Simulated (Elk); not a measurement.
# NaVF3: spin-resolved bands and density of states

Aim: the bands and densities of states of NaVF3 in the lowest state of several starts.

Method: PBE; all-electron APW+lo, Dirac cores, scalar-relativistic bands, in Elk 11.2.3 (patched build).

**1. The structure**

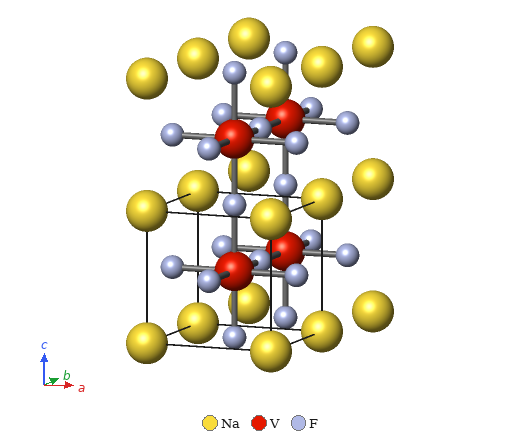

Start, viewed slightly off an axis; sodium yellow, vanadium red, fluorine light blue. 1×2×2 cells are drawn. Some periodic images of atoms are drawn too.

The cell comes from a database of computed structures and need not be the stable phase.

**2. Ground-state run**

Bands and densities of states are read from a converged potential, so the magnetic state comes first.

This is the lowest of the starts that converged (ferro +).

Moments are seeded by fields in the spheres (the last three columns under atoms), set against the wanted direction and reduced each loop.

File elk.in:

```
tasks
  0

xctype
  20

rgkmax
  7.0

nempty
  12

swidth
  0.003

reducebf
  0.6

epsengy
  1e-05

maxscl
  100

lmaxi
  2

gmaxvr
  16.0

spinpol
  .true.

sppath
  './'

avec
  7.87607046208 0.00000000000 0.00000000000
  0.00000000000 7.87607046208 0.00000000000
  0.00000000000 0.00000000000 7.87607046208

atoms
  3
  'Na.in'
  1
  0.0000000000 0.0000000000 0.0000000000   0.000000 0.000000 0.000000
  'V.in'
  1
  0.5000000000 0.5000000000 0.5000000000   0.000000 0.000000 -0.300000
  'F.in'
  3
  0.0000000000 0.5000000000 0.5000000000   0.000000 0.000000 0.000000
  0.5000000000 0.0000000000 0.5000000000   0.000000 0.000000 0.000000
  0.5000000000 0.5000000000 0.0000000000   0.000000 0.000000 0.000000

ngridk
  6 6 6
```

Run with:

```bash
> OMP_NUM_THREADS=2 elk
```

Numbers of over 12 decimals in the logs are rounded to 6 here.

The program printed:

```text
┌─────────────────────────┐
│ Elk code version 11.2.3 │
└─────────────────────────┘

All units are atomic (Hartree, Bohr, etc.)

┌─────────────────────────────────────────────────┐
│ Ground-state run starting from atomic densities │
└─────────────────────────────────────────────────┘

Lattice vectors :
   7.876070462       0.000000000       0.000000000
   0.000000000       7.876070462       0.000000000
   0.000000000       0.000000000       7.876070462

Species : 1 (Na)
 parameters loaded from : Na.in
 name : sodium
 nuclear charge    :   -11.00000000
 electronic charge :    11.00000000
 atomic mass :    41907.78703
 muffin-tin radius :    2.200000000
 number of radial points in muffin-tin :    793
 inner part over the whole radius :   0.9883648912E-02
 number on inner part of muffin-tin    :    551
 approximate nuclear radius :   0.5574345702E-04
 number of mesh points to nuclear radius :    238
 atomic positions (lattice), magnetic fields (Cartesian) :
  1 :   0.00000000  0.00000000  0.00000000    0.00000000  0.00000000  0.00000000

Species : 2 (V)
 parameters loaded from : V.in
 name : vanadium
 nuclear charge    :   -23.00000000
 electronic charge :    23.00000000
 atomic mass :    92860.67382
 muffin-tin radius :    2.120746490
 number of radial points in muffin-tin :    993
 inner part over the whole radius :   0.9975160660E-02
 number on inner part of muffin-tin    :    697
 approximate nuclear radius :   0.6897515165E-04
 number of mesh points to nuclear radius :    329
 atomic positions (lattice), magnetic fields (Cartesian) :
  1 :   0.50000000  0.50000000  0.50000000    0.00000000  0.00000000 -0.30000000

Species : 3 (F)
 parameters loaded from : F.in
 name : fluorine
 nuclear charge    :   -9.000000000
 electronic charge :    9.000000000
 atomic mass :    34631.97045
 muffin-tin radius :    1.767288741
 number of radial points in muffin-tin :    593
 inner part over the whole radius :   0.9833043316E-02
 number on inner part of muffin-tin    :    408
 approximate nuclear radius :   0.5278478738E-04
 number of mesh points to nuclear radius :    176
 atomic positions (lattice), magnetic fields (Cartesian) :
  1 :   0.00000000  0.50000000  0.50000000    0.00000000  0.00000000  0.00000000
  2 :   0.50000000  0.00000000  0.50000000    0.00000000  0.00000000  0.00000000
  3 :   0.50000000  0.50000000  0.00000000    0.00000000  0.00000000  0.00000000

Total number of atoms per unit cell :    5
Total muffin-tin volume :    153.9194658
 ratio of muffin-tin to unit cell volume :   0.3150393255

Spin treatment :
 spin-polarised
 global magnetic field (Cartesian) :    0.000000000       0.000000000       0.000000000
 collinear magnetisation in z-direction

Number of Bravais lattice symmetries :   48
Number of crystal symmetries         :   48
Crystal has inversion symmetry
Real symmetric eigensolver will be used

k-point grid :      6     6     6
k-point offset :    0.000000000       0.000000000       0.000000000
k-point set is reduced with full crystal symmetry group
Total number of k-points :       20

Muffin-tin radius times maximum |G+k| :    7.000000000
 using average radius
Maximum |G+k| for APW functions       :    3.637265786
Maximum (1/2)|G+k|²                   :    6.614851201
Maximum |G| for potential and density :    16.00000000
Constant for pseudocharge density :    9
 order of it for each species :   16  16  16
 order of it for pair densities of each species (exact exchange by exxq0 0: 16) :   13  12   7
Radial integration step length :    1

G-vector grid sizes :     42    42    42
Number of G-vectors :    33833

Maximum angular momentum used for
 APW functions            :    8
 outer part of muffin-tin :    6
 inner part of muffin-tin :    2

Number of empty states         :     60
Total number of valence states :    164
Total number of core states    :     18

Third-order local-orbitals added for an l without core states : T
Total number of local-orbitals :     62

Exchange-correlation functional :     20     0     0
 Perdew-Burke-Ernzerhof, Phys. Rev. Lett. 77, 3865 (1996)
 gradient requirement :    1
 generalised gradient approximation (GGA)

Smearing type :    3
 Fermi-Dirac
Smearing width :   0.3000000000E-02
Effective electronic temperature (K) :    947.3250744

Mixing type :    3
 Broyden mixing, J. Phys. A: Math. Gen. 17, L317 (1984)

Kohn-Sham potential initialised from atomic data

┌──────────────────────────────┐
│ Self-consistent loop started │
└──────────────────────────────┘

┌─────────────────┐
│ Loop number : 1 │
└─────────────────┘

Energies :
 Fermi                       :     0.37780278582295E-01
 sum of occupied eigenvalues :     -799.64228798390
 electron kinetic            :      1425.6007324763
 core electron kinetic       :      1212.2745153796
 Coulomb                     :     -2745.9683228978
 Coulomb potential           :     -2094.7707682037
 nuclear-nuclear             :     -234.11150553333
 electron-nuclear            :     -2936.0398453978
 Hartree                     :      424.18302803331
 Madelung                    :     -1698.5829387959
 xc potential                :     -130.35809877721
 xc effective B-field        :    -0.163768
 external B-field            :      0.000000
 exchange                    :     -89.443133388686
 correlation                 :     -2.313335
 electron entropic           :    -0.17324418290352E-02
 total energy                :     -1412.1257914305
 (external B-field energy excluded from total)

Density of states at Fermi energy :    56.08007010
 (states/Hartree/unit cell)

Estimated indirect band gap :   0.2492675889E-02
 from k-point 20 to k-point 5
Estimated direct band gap   :   0.8764957611E-02
 at k-point 2

Charges :
 core                        :    18.00000000
 valence                     :    43.00000000
 interstitial                :    3.734296485
 muffin-tins (core leakage)
  species : 1 (Na)
   atom 1                    :    9.940903943     ( -0.9715865490E-07)
  species : 2 (V)
   atom 1                    :    20.92619568     ( -0.2121657907E-06)
  species : 3 (F)
   atom 1                    :    8.799534629     ( -0.2849956373E-06)
   atom 2                    :    8.799534629     ( -0.2849956373E-06)
   atom 3                    :    8.799534629     ( -0.2849956373E-06)
 total in muffin-tins        :    57.26570351
 total calculated charge     :    60.99969182
 total charge                :    61.00000000
 error                       :   0.3081795978E-03

Moments :
 interstitial                :   0.3741650451
 muffin-tins
  species : 1 (Na)
   atom 1                    :   0.1221565742E-02
  species : 2 (V)
   atom 1                    :    2.529204912
  species : 3 (F)
   atom 1                    :   0.3175866721E-01
   atom 2                    :   0.3175866721E-01
   atom 3                    :   0.3175866721E-01
 total in muffin-tins        :    2.625702479
 total moment                :    2.999867524

[... earlier loops left out ...]

┌──────────────────┐
│ Loop number : 17 │
└──────────────────┘

Energies :
 Fermi                       :     0.156238
 sum of occupied eigenvalues :     -791.69287058528
 electron kinetic            :      1421.2854910927
 core electron kinetic       :      1212.1399815742
 Coulomb                     :     -2741.7719778476
 Coulomb potential           :     -2095.1975689543
 nuclear-nuclear             :     -234.11150553333
 electron-nuclear            :     -2927.1343108225
 Hartree                     :      419.47383850819
 Madelung                    :     -1694.1731933705
 xc potential                :     -117.61647335923
 xc effective B-field        :    -0.164319
 external B-field            :      0.000000
 exchange                    :     -88.838295339104
 correlation                 :     -2.308222
 electron entropic           :    -0.60258149473062E-03
 total energy                :     -1411.6336070792
 (external B-field energy excluded from total)

Density of states at Fermi energy :    17.25681975
 (states/Hartree/unit cell)

Estimated indirect band gap :   0.6570760833E-02
 from k-point 20 to k-point 2
Estimated direct band gap   :   0.7638536857E-02
 at k-point 2

Charges :
 core                        :    18.00000000
 valence                     :    43.00000000
 interstitial                :    4.214272398
 muffin-tins (core leakage)
  species : 1 (Na)
   atom 1                    :    9.968964092     ( -0.9715865001E-07)
  species : 2 (V)
   atom 1                    :    20.93602594     ( -0.2121433429E-06)
  species : 3 (F)
   atom 1                    :    8.626912525     ( -0.2849697158E-06)
   atom 2                    :    8.626912525     ( -0.2849697158E-06)
   atom 3                    :    8.626912525     ( -0.2849697158E-06)
 total in muffin-tins        :    56.78572760
 total calculated charge     :    60.99968835
 total charge                :    61.00000000
 error                       :   0.3116496098E-03

Moments :
 interstitial                :   0.4138667012
 muffin-tins
  species : 1 (Na)
   atom 1                    :   0.2877731285E-02
  species : 2 (V)
   atom 1                    :    2.471912957
  species : 3 (F)
   atom 1                    :   0.2870378457E-01
   atom 2                    :   0.2870378457E-01
   atom 3                    :   0.2870378457E-01
 total in muffin-tins        :    2.560902042
 total moment                :    2.974768743

┌──────────────────────────────┐
│ Self-consistent loop stopped │
└──────────────────────────────┘

Wrote STATE.OUT
```

Run time: 1.8 min. Hardware: 2 threads of Arm Neoverse V2, shared host; peak memory 0.22 GiB.

Spin moment in the muffin-tin sphere by atom:

```csv
atom,spin moment in the muffin-tin sphere (μB)
Na1,0.00
V2,2.47
F3,0.03
F4,0.03
F5,0.03
```

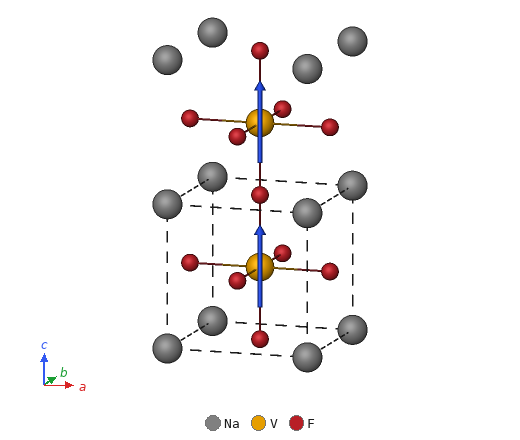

Spin moment in the muffin-tin sphere as arrows, the longest 2.47 μB. Up and down stand for the sign. Arrows give size and sign along the axis of quantisation, drawn up and down the page. 1×1×2 cells are drawn. Some periodic images of atoms are drawn too.

This step gave:

| Item | Value |
| --- | --- |
| density of states at the Fermi level | 0.6342 states/eV/cell |
| moment between the spheres | 0.4139 μB |
| magnetization | 2.975 μB |
| final state | ferromagnetic |

**3. Levels along a path and on the mesh**

The potential is kept. Point names follow a standard table for this cell's lattice and can differ from other conventions. The density of states is interpolated from the levels on the mesh (so its value at the Fermi level can differ from the smeared one of the ground-state run), and the bands are solved anew along a path of special points.

Changes to elk.in since step 2:

```diff
@@ -1,3 +1,7 @@
 tasks
-  0
+  10
+  20
+  15
+  33
+  73
 
@@ -48,3 +52,3 @@
   1
-  0.5000000000 0.5000000000 0.5000000000   0.000000 0.000000 -0.300000
+  0.5000000000 0.5000000000 0.5000000000   0.000000 0.000000 -0.000300
   'F.in'
@@ -57 +61,22 @@
   6 6 6
+
+wplot
+  300 60 1
+  -0.35000 0.25000
+
+plot1d
+  7 84
+  0.00000000 0.00000000 0.00000000
+  0.00000000 0.50000000 0.00000000
+  0.50000000 0.50000000 0.00000000
+  0.00000000 0.00000000 0.00000000
+  0.50000000 0.50000000 0.50000000
+  0.00000000 0.50000000 0.00000000
+  0.50000000 0.50000000 0.50000000
+
+plot3d
+  0 0 0
+  1 0 0
+  0 1 0
+  0 0 1
+  21 21 21
```

Run with:

```bash
> OMP_NUM_THREADS=2 elk
```

The program printed:

```text
┌─────────────────────────────────┐
│ Elk code version 11.2.3 started │
└─────────────────────────────────┘

Info(readinput): the functional depends on the density's gradient
 muffin-tin radial points multiplied by    2.00000
 (not where nrmtscf is given)

┌───────────────────┐
│ Current task : 10 │
└───────────────────┘
Info(checkmt): changed muffin-tin radius of species 2 (V) from   2.4000 to   2.1207
Info(checkmt): changed muffin-tin radius of species 3 (F) from   2.0000 to   1.7673

Info(writedos):
 Total density of states written to TDOS.OUT

 Partial density of states written to PDOS_Sss_Aaaaa.OUT
 for all species and atoms

 Spin-quantisation axis :    0.000000000       0.000000000       1.000000000

 Eigenvalues of a random matrix symmetrised with the site
 symmetries in the Yₗₘ basis written to ELMIREP.OUT for all
 species and atoms. Degenerate eigenvalues correspond to
 irreducible representations of each site symmetry group

 Interstitial density of states written to IDOS.OUT

 Fermi energy is at zero in plots

 DOS units are states/Hartree/unit cell

┌───────────────────┐
│ Current task : 20 │
└───────────────────┘

Info(bandstr):
 Band structure plot written to BAND.OUT

 Fermi energy is at zero in plot

 Vertex location lines written to BANDLINES.OUT

┌───────────────────┐
│ Current task : 15 │
└───────────────────┘

Info(writelsj):
 muffin-tin L, S and J expectation values written to LSJ.OUT

┌───────────────────┐
│ Current task : 33 │
└───────────────────┘

Info(rhoplot): 3D density plot written to RHO3D.OUT

┌───────────────────┐
│ Current task : 73 │
└───────────────────┘

Info(vecplot):
 3D magnetisation density written to MAG3D.OUT

┌──────────────────┐
│ Elk code stopped │
└──────────────────┘
```

The job ended after 75 s (2 threads; peak memory 0.33 GiB; 2.3 min of CPU time).

The electronic bands at the labelled points (eV, zero at the Fermi level; # counts the bands kept):

```csv
point,up #10,up #11,up #12,up #13,down #10,down #11,down #12,down #13
Γ,-1.18,-1.17,-1.16,-0.51,-0.30,1.74,1.75,1.75
X,-1.15,-0.56,-0.55,0.70,1.80,2.09,2.17,2.22
M,-0.54,-0.54,-0.12,1.04,2.36,2.37,2.42,2.55
Γ,-1.18,-1.17,-1.16,-0.51,-0.30,1.74,1.75,1.75
R,-0.11,-0.11,-0.10,2.71,2.79,2.80,2.80,3.63
X,-1.15,-0.56,-0.55,0.70,1.80,2.09,2.17,2.22
R,-0.11,-0.11,-0.10,2.71,2.79,2.80,2.80,3.63
```

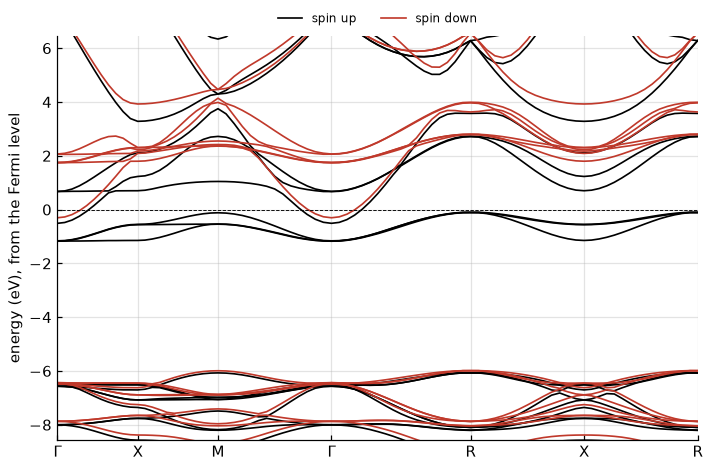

Electronic bands along the path; the two colours are the two spins.

The density of states has structure finer than the step of the table below, so its rows give means over 1 eV, whole bins alone (the curve runs from -9.52 to 6.75 eV). Peaks (eV: height): up -7.9: 7.33, -7.0: 3.74, -6.6: 6.69, -0.5: 5.40; down -7.8: 7.87, -6.9: 3.89, -6.5: 7.24, 2.3: 7.36; Na1 p up -7.9: 0.008, 4.8: 0.0574, 5.5: 0.063, 6.3: 0.0616; Na1 p down 2.3: 0.0145, 4.6: 0.0647, 5.7: 0.0734; V2 d up -0.5: 4.33, 1.1: 1.29.

Table of density of states by energy, zero at the Fermi level; means over each step; 7 of 8 lines; values in states/eV/cell:

```csv
energy (eV),up,down,Na1 p up,Na1 p down,V2 d up,V2 d down,F3 p up
-9,0.727,0.398,4.3e-5,2.2e-6,0.0233,0.00779,0.173
-8,3.41,3.32,0.00333,0.00258,0.163,0.122,0.836
-7,3.39,3.22,0.00401,0.00461,0.0578,0.0348,0.901
-6,1.48,2.06,2.9e-4,5.9e-4,0.00323,0.00413,0.426
-5,0,0,0,0,0,0,0
-4,0,0,0,0,0,0,0
-3,0,0,0,0,0,0,0
-2,0,0,0,0,0,0,0
-1,1.91,0,3.4e-4,0,1.53,0,0.0324
0,1.18,0.0462,6.0e-4,2.6e-4,0.892,1.7e-4,0.0323
1,1.18,0.202,0.00374,0.00226,0.813,0.0101,0.0163
2,1.24,3.34,0.00562,0.00757,0.687,2.30,0.0484
3,0.466,2.02,0.00383,0.0116,0.0937,1.31,0.0200
4,0.486,0.619,0.0311,0.0154,0.0401,0.288,0.0195
5,0.730,0.765,0.0521,0.0572,0.0202,0.0762,0.0256
6,0.625,0.644,0.0442,0.0509,0.0140,0.0329,0.0211
```

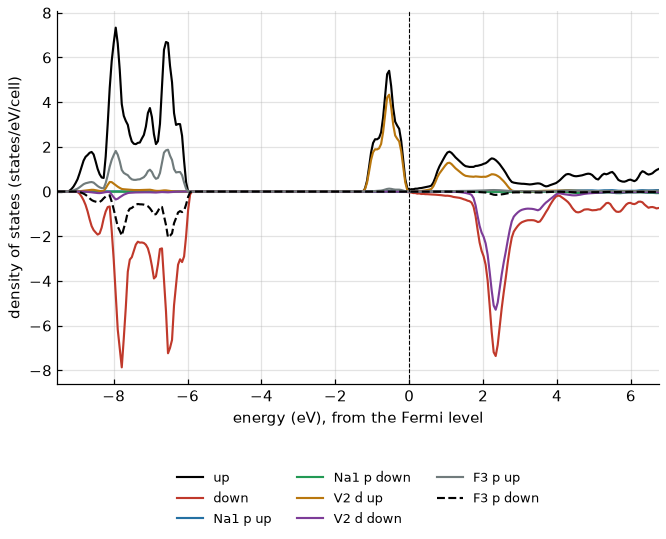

Density of states against energy. Down spins are drawn negative.

**4. Summary of results**

* state: ferromagnetic
* largest moment: 2.47 μB

What this shows: Right at the Fermi level (the table gives means over its steps) the density of states is 0.074 states/eV a cell for spin up and 0.038 for spin down. Within the window shown, the centres of the V2 d states of the two spins lie 2.3 eV apart, a rough measure of the splitting of the spins. The state is the lowest of the starts that converged; no opposed start was among them. These are Kohn–Sham levels without spin–orbit coupling. With a GGA and lmaxo under 10 this build's totals carry angular errors that reach some ten meV an atom in oxides, so smaller differences are in doubt.

[Logs and program files are shortened in this print: banners, set-up blocks, solver, clock and traceback lines can be left out without a mark of their own.]

[Logs are printed without paths, hosts, clocks, repeated set-up lines and the standing remarks that a program may print on its own settings, such as how far it seeks lower states.]

[Hosts, paths, dates, database ids (printed as entryN), source tags and the programs' standing remarks are cut or masked in the printed files.]

[Where a cell is said to come from a database of computed structures, the database is the Materials Project.]
